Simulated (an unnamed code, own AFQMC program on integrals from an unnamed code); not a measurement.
# InHCl2 (singlet): quantum Monte Carlo beside coupled cluster, def2-SVP, part 2 of 2

unnamed code, Gaussian basis, and an in-house AFQMC program on its integrals; all values are calculated; def2-SVP, frozen cores. Earlier steps stand in the parts before.

### 12 Phaseless AFQMC, single-determinant trial on RHF

It reads the integrals that the CCSD(T) run on this determinant wrote.

Launch:

```console
$ afqmc ham --method phaseless --trial hf --walkers 120 --populations 1 --least-time 40 --time-step 0.005 --steps-per-block 20 --equilibration-blocks 112 --max-blocks 600 --target-error 0.0015300000000000001 --factor-cut 1e-05 --seed 3356 --taylor-order 6
```

Standard output:

```text
orbitals 48  electrons 9 9  factors 397 of 706
reference energy -1108.59951102 Eh
CCSD correlation -0.34833710 Eh in 9 cycles, weight of the determinant in the CISD state 0.8646
energy of the start -1108.599511 Eh
 block  time / (1/Eh)  mean weight  energy / Eh
     1     0.100  1.0032  -1108.680862
     2     0.200  1.0034  -1108.744090
     3     0.300  1.0035  -1108.782392
     4     0.400  1.0039  -1108.823374
     5     0.500  1.0032  -1108.851042
     6     0.600  1.0029  -1108.871884
     7     0.700  1.0014  -1108.897245
     8     0.800  1.0011  -1108.883927
     9     0.900  1.0008  -1108.886721
    10     1.000  1.0009  -1108.883874
    18     1.800  0.9997  -1108.956207
    35     3.500  1.0006  -1108.946142
    52     5.200  1.0016  -1108.958103
    69     6.900  0.9992  -1108.967300
    86     8.600  1.0011  -1108.971342
   103    10.300  1.0000  -1108.961637
   120    12.000  0.9999  -1108.978678
   137    13.700  1.0024  -1108.954166
   154    15.400  0.9957  -1108.968946
   171    17.100  1.0009  -1108.985855
   188    18.800  1.0014  -1108.944944
   205    20.500  0.9977  -1108.971565
   222    22.200  0.9995  -1108.943075
   239    23.900  0.9999  -1108.934855
   256    25.600  0.9991  -1109.007483
   273    27.300  1.0012  -1108.982540
   290    29.000  0.9993  -1108.966418
   307    30.700  1.0007  -1108.968922
   324    32.400  1.0004  -1108.983098
   341    34.100  1.0005  -1108.990372
   358    35.800  0.9989  -1108.976857
   375    37.500  0.9998  -1108.996366
   392    39.200  1.0021  -1108.983575
   409    40.900  0.9983  -1108.962327
   426    42.600  0.9986  -1108.991378
   443    44.300  0.9997  -1108.974091
   460    46.000  1.0015  -1108.966178
   477    47.700  1.0020  -1108.983774
   494    49.400  0.9987  -1108.944655
   511    51.100  1.0011  -1108.961324
   528    52.800  1.0007  -1108.944527
   545    54.500  0.9996  -1108.970006
   562    56.200  1.0006  -1108.980703
   579    57.900  1.0007  -1108.938208
   596    59.600  0.9989  -1108.955743
   613    61.300  1.0011  -1108.945287
   630    63.000  1.0001  -1108.965300
   647    64.700  1.0015  -1109.000414
   664    66.400  1.0003  -1108.940099
   681    68.100  0.9987  -1108.969830
   698    69.800  1.0041  -1108.987422
blocks merged  error / Eh  count
     1  0.000821  600
     2  0.001086  300
     4  0.001390  150
     8  0.001684  75
    16  0.001579  37
    32  0.001634  18
    64  0.001777  9
energy -1108.962040 +/- 0.001634 Eh
```

Energy -30176.3944 ± 0.0445 eV. Caveats: constraint bias not in the error.

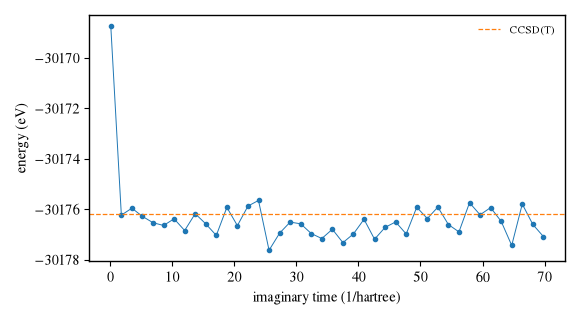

Block energies along the walk.

### 13 Free-projection AFQMC, CISD trial on RHF

It reads the integrals that the CCSD(T) run on this determinant wrote.

Launch:

```console
$ afqmc ham --method free --trial cisd --walkers 60 --time-step 0.03 --max-blocks 80 --target-error 0.00051 --factor-cut 1e-05 --seed 3320 --times 0,0.21,0.42,0.81,1.2,1.8,2.4,3 --taylor-order 8
```

Standard output:

```text
orbitals 48  electrons 9 9  factors 397 of 706
reference energy -1108.59951102 Eh
CCSD correlation -0.34833710 Eh in 9 cycles, weight of the determinant in the CISD state 0.8646
repeat  energy at the last time / Eh  error
    10  -1108.954003  0.002381
    20  -1108.954781  0.001890
    30  -1108.953978  0.001706
    40  -1108.954363  0.001439
    50  -1108.953973  0.001231
    60  -1108.954214  0.001083
    70  -1108.954719  0.001003
    80  -1108.954423  0.000942
time / (1/Eh)  energy / Eh  error  mean overlap
  0.00  -1108.947380  0.000430  1.1554
  0.21  -1108.950790  0.000338  1.1601
  0.42  -1108.952452  0.000325  1.1686
  0.81  -1108.954325  0.000419  1.1736
  1.20  -1108.955016  0.000441  1.1831
  1.80  -1108.956235  0.000551  1.1708
  2.40  -1108.956038  0.000765  1.1774
  3.00  -1108.954423  0.000942  1.2492
energy -1108.954423 +/- 0.000942 Eh
```

Energy -30176.1871 ± 0.0256 eV. Caveats: remainder of the start not in the error; error above the target.

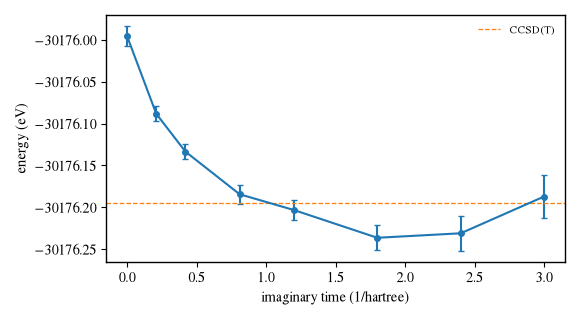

Energy against projection time, with error bars.

### 14 UHF

Input file in.yaml:

```yaml
crystal:
  periodic: [false, false, false]
  atoms:
    - {symbol: In, position_ang: [0.000000, -0.480933, 0.000000]}
    - {symbol: Cl, position_ang: [0.000000, 0.809697, -1.919640]}
    - {symbol: Cl, position_ang: [0.000000, 0.809697, 1.919640]}
    - {symbol: H, position_ang: [0.000000, -2.175367, 0.000000]}
basis:
  gaussian: {orbitals: def2-SVP}
magnetization: {spin_polarized: true, initial_magnetization: 0}
hamiltonian: {xc: hf}
output: {orbitals: {seedname: orbitals}}
```

Launch:

```console
$ dft run in.yaml --threads 1 --pin off --events-out ev --progress --plain --max-ram 1843MiB
```

Standard output:

```text
Functional definition: HF
  name "HF"
  cite "Fock, Z. Phys. 61, 126 (1930) doi:10.1007/BF01340294"
  parent pbe
  exchange = exact_x
  correlation = 0
706 factors; integrals over basis functions are off by at most 4.3e-4 eV
mean field evaluation 1: about -30165.1954 eV, gradient 1.3e1 eV
mean field evaluation 2: about -30165.2113 eV, gradient 1.3e1 eV
mean field evaluation 4: about -30166.5201 eV, gradient 8.3e-1 eV
mean field evaluation 8: about -30166.5295 eV, gradient 5.2e-4 eV
mean field -30166.52948637 eV, -1108.5995110161 hartree, gradient 1.0e-5 eV, S^2 0.000000; 0 other end points of the search recorded, 0 dependent functions left out
reference -30166.52948637 eV, -1108.5995110161 hartree; 28, 28 occupied and 39, 39 virtual orbitals, 706 factors
Total energy: -30166.52948637 eV, -1108.5995110161 hartree
```

Wall time 0.78 s (1 thread of Arm Neoverse V2, shared host); peak memory 0.33 GiB.

From the report: ⟨S²⟩ of the determinant 0.000 (pure singlet: 0.00).

### 15 AFQMC on the ladder

On the RHF determinant, counted from CCSD(T) (a yardstick, not exact):

| level | energy (eV) | from CCSD(T) (meV) | statistical error (meV) |
| --- | --- | --- | --- |
| HF | -30166.5295 | +9665.0 |  |
| MP2 | -30175.1392 | +1055.3 |  |
| CCSD | -30176.0082 | +186.2 |  |
| CCSD(T) | -30176.1945 | 0.0 |  |
| Phaseless AFQMC, CISD trial, step 0.005, 60 walkers | -30176.2073 | -12.8 | 12.4 |
| Phaseless AFQMC, single-determinant trial, step 0.005, 120 walkers | -30176.3944 | -199.9 | 44.5 |
| Free-projection AFQMC, CISD trial, step 0.03, 60 walkers | -30176.1871 | +7.3 | 25.6 |

The functionals' totals stand on their own zeros and serve differences with other points: PBE -30219.553 eV; r2SCAN -30230.366 eV; PBE0 -30221.723 eV; B3LYP -30232.485 eV; wB97M-V -30227.373 eV; B2PLYP -30214.115 eV.

### 16 What came out

The summary covers parts 1 to 2.

| quantity | value |
| --- | --- |
| Phaseless AFQMC, CISD trial on RHF from CCSD(T) | -12.8 ± 12.4 meV |
| Phaseless AFQMC, single-determinant trial on RHF from CCSD(T) | -199.9 ± 44.5 meV |
| Free-projection AFQMC, CISD trial on RHF from CCSD(T) | +7.3 ± 25.6 meV |

What this shows: On RHF the phaseless walk with the CISD trial lies -12.8 meV from CCSD(T), within three error bars. A single-determinant trial moves the result by -187.1 meV. Free projection has no constraint; at the last time it gives +7.3 ± 25.6 meV. Error bars are statistical and leave out the constraint, the time step and what remains of the start. In carries a core potential, and spin-orbit coupling is left out.
